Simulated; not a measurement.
# AlN: a line through an energy map, part 2 of 2

One line of a two-coordinate grid on AlN (P6_3/mmc, No. 194; 8 atoms in the cell): amplitude of mode 4 (170 cm⁻¹) is varied, at amplitude of mode 5 (275 cm⁻¹) = −0.159 Å.

DFT LDA, scalar-relativistic, plane waves, PAW. Earlier steps stand in the parts before.

## (10) Point (−0.037 Å, −0.159 Å)

The input, input.yaml:

```yaml
crystal:
  lattice:
    - [-3.2758593877, 0.0, 0.0]
    - [0.0, 0.0, -4.1006874301]
    - [0.0, -5.6739548979, 0.0]
  atoms:
    - { symbol: Al, position: [0.5114168514, 0.288822759, 0.1666666667] }
    - { symbol: Al, position: [0.9885831486, 0.211177241, 0.6666666667] }
    - { symbol: Al, position: [1.0114168514, 0.788822759, 0.3333333333] }
    - { symbol: Al, position: [0.4885831486, 0.711177241, 0.8333333333] }
    - { symbol: "N", position: [0.5111093292, 0.7530334677, 0.1666666667] }
    - { symbol: "N", position: [0.9888906708, 0.7469665323, 0.6666666667] }
    - { symbol: "N", position: [1.0111093292, 0.2530334677, 0.3333333333] }
    - { symbol: "N", position: [0.4888906708, 0.2469665323, 0.8333333333] }
basis:
  ecutwfc: 520.0
kpoints:
  mp_grid: { grid: [8, 6, 4] }
hamiltonian:
  xc: lda
  pseudopotentials: { kind: paw, paw: { folder: soft_1 } }
scf:
  occupations: { method: gaussian, width: 0.05 }
output:
  forces: true
  stress: true
  eigenvalues: true
```

Command:

```
dft run input.yaml --threads 2 --pin off --max-ram 4096MiB --backend cpu --events-out ev --progress --plain --runs-dir out
```

The log of the run, cut to the lines that bear on the results:

```text
[...]
SCF converged after 7 iterations
Free energy (F): -3558.294291 eV
[...]
E sigma→0 (E₀):  -3558.294291 eV
Fermi energy:    10.913539 eV
[...]
--- Forces (eV/Å), atoms counted from 1 ---
  atom   1  Al     0.09559700    -0.31931531     1.40356541
  atom   2  Al    -0.09559700    -0.31931531    -1.40356541
  atom   3  Al     0.09559700     0.31931531     1.40356541
  atom   4  Al    -0.09559700     0.31931531    -1.40356541
  atom   5  N      0.05923832     0.07045425    -0.12242123
  atom   6  N     -0.05923832     0.07045425     0.12242123
  atom   7  N      0.05923832    -0.07045425    -0.12242123
  atom   8  N     -0.05923832    -0.07045425     0.12242123
[...]
--- Stress (GPa, compression-positive) ---
       -1.551956       0.000000      -0.370046
        0.000000      -0.074078       0.000000
       -0.370046       0.000000       9.784271
  P = ⅓ Tr σ = 2.7194 GPa (27.194 kbar)
--- Band table (eV; the first three rows and the last of 78) ---
  k-point 0: bands = ["-7.7584", "-5.7755", "-4.5598", "-3.8118", "2.1113", "2.6011", "4.3113", "4.5459", "4.8477", "5.5400", "5.7988", "6.4154", "7.5395", "7.5602", "7.7597", "9.1129", "12.7142", "13.0056", "13.7220", "16.3037", "16.6335", "17.3033", "17.4415"]
[...]
```

Run time: 12 s. Hardware: 2 threads of Arm Neoverse N1, shared host; peak memory 0.41 GiB.

On the map this point reads 0.42 eV.

## (11) Point (0.000 Å, −0.159 Å)

The input, input.yaml:

```yaml
crystal:
  lattice:
    - [-3.2758593877, 0.0, 0.0]
    - [0.0, 0.0, -4.1006874301]
    - [0.0, -5.6739548979, 0.0]
  atoms:
    - { symbol: Al, position: [0.5, 0.288822759, 0.1666666667] }
    - { symbol: Al, position: [1.0, 0.211177241, 0.6666666667] }
    - { symbol: Al, position: [1.0, 0.788822759, 0.3333333333] }
    - { symbol: Al, position: [0.5, 0.711177241, 0.8333333333] }
    - { symbol: "N", position: [0.5, 0.7530334677, 0.1666666667] }
    - { symbol: "N", position: [1.0, 0.7469665323, 0.6666666667] }
    - { symbol: "N", position: [1.0, 0.2530334677, 0.3333333333] }
    - { symbol: "N", position: [0.5, 0.2469665323, 0.8333333333] }
basis:
  ecutwfc: 520.0
kpoints:
  mp_grid: { grid: [8, 6, 4] }
hamiltonian:
  xc: lda
  pseudopotentials: { kind: paw, paw: { folder: soft_1 } }
scf:
  occupations: { method: gaussian, width: 0.05 }
output:
  forces: true
  stress: true
  eigenvalues: true
```

Command:

```
dft run input.yaml --threads 2 --pin off --max-ram 4096MiB --backend cpu --events-out ev --progress --plain --runs-dir out
```

The log of the run, cut to the lines that bear on the results:

```text
[...]
SCF converged after 7 iterations
Free energy (F): -3558.305734 eV
[...]
E sigma→0 (E₀):  -3558.305734 eV
Fermi energy:    10.917873 eV
[...]
--- Forces (eV/Å), atoms counted from 1 ---
  atom   1  Al     0.00000000    -0.33325677     1.40555094
  atom   2  Al     0.00000000    -0.33325677    -1.40555094
  atom   3  Al     0.00000000     0.33325677     1.40555094
  atom   4  Al     0.00000000     0.33325677    -1.40555094
  atom   5  N      0.00000000     0.05477524    -0.12212217
  atom   6  N      0.00000000     0.05477524     0.12212217
  atom   7  N      0.00000000    -0.05477524    -0.12212217
  atom   8  N      0.00000000    -0.05477524     0.12212217
[...]
--- Stress (GPa, compression-positive) ---
       -1.464638       0.000000       0.000000
        0.000000      -0.012329       0.000000
        0.000000       0.000000       9.888091
  P = ⅓ Tr σ = 2.8037 GPa (28.037 kbar)
--- Band table (eV; the first three rows and the last of 60) ---
  k-point 0: bands = ["-7.7604", "-5.7771", "-4.5646", "-3.8132", "2.1095", "2.6006", "4.3110", "4.5414", "4.8446", "5.5332", "5.8039", "6.4104", "7.5373", "7.5522", "7.7556", "9.1147", "12.7210", "12.9989", "13.7337", "16.3053", "16.6629", "17.2897", "17.4557"]
[...]
```

It took 9.3 s on 2 threads of Arm Neoverse N1, shared host; peak memory 0.39 GiB.

On the map this point reads 0.41 eV.

## (12) The line in numbers

This closing draws on all 2 parts.

| amplitude of mode 4 (170 cm⁻¹), largest displacement (Å) | step | energy (eV) | slope (eV per Å) | pressure (GPa) | band gap on the k-mesh (eV) | largest force on an atom (eV/Å) |
| --- | --- | --- | --- | --- | --- | --- |
| −0.187 | 3 | 0.71 | −3.3 | 0.84 | 3.491 | 1.445 |
| −0.150 | 6 | 0.60 | −2.6 | 1.51 | 3.530 | 1.435 |
| −0.112 | 8 | 0.52 | −1.9 | 2.06 | 3.562 | 1.434 |
| −0.075 | 9 | 0.46 | −1.2 | 2.47 | 3.586 | 1.438 |
| −0.037 | 10 | 0.42 | −0.6 | 2.72 | 3.601 | 1.443 |
| 0.000 | 11 | 0.41 | 0.0 | 2.80 | 3.606 | 1.445 |
| 0.037 | – | 0.42 | 0.6 | 2.72 | 3.601 | 1.443 |
| 0.075 | – | 0.46 | 1.2 | 2.47 | 3.586 | 1.438 |
| 0.112 | – | 0.52 | 1.9 | 2.06 | 3.562 | 1.434 |
| 0.150 | – | 0.60 | 2.6 | 1.51 | 3.530 | 1.435 |
| 0.187 | – | 0.71 | 3.3 | 0.84 | 3.491 | 1.445 |

Energies count from the relaxed high-symmetry cell. Rows without a step come from runs not printed here or follow by symmetry. Slopes come from the forces (and the stress, where the cell changes), not from differences of energies.

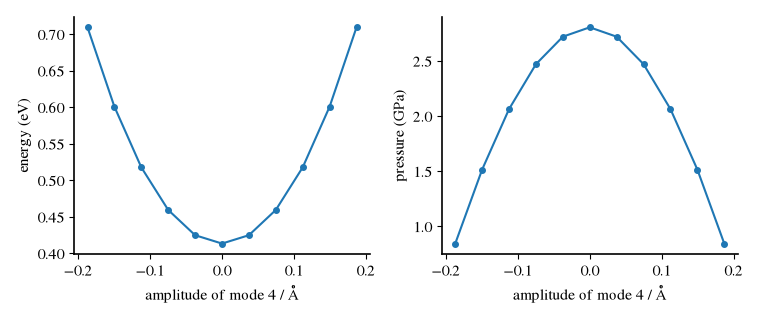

Energy and pressure along the line.

```csv
run,outcome
"step 4, run with ecutrho_ratio 1 (against step 3)","converged, 7 SCF cycles; not a sound result"
"step 7, run with chi_scale 0.3, lower_state_search light (against step 6)",0.0 meV/atom
```

**Reading.** The lowest point computed on the line is at 0.000 Å, 0.41 eV from the zero. A fit to energies and slopes at the lowest point and its two neighbours puts the minimum at 0.0000 Å, with a curvature of about 16 eV per Å². The highest point computed, at −0.187 Å, lies 0.30 eV above the lowest. This is one cut through a surface in two coordinates; the map's lowest point lies off it.

The gaps are Kohn-Sham values of a semilocal functional, not quasiparticle or optical gaps. Such gaps usually fall short of the measured ones.
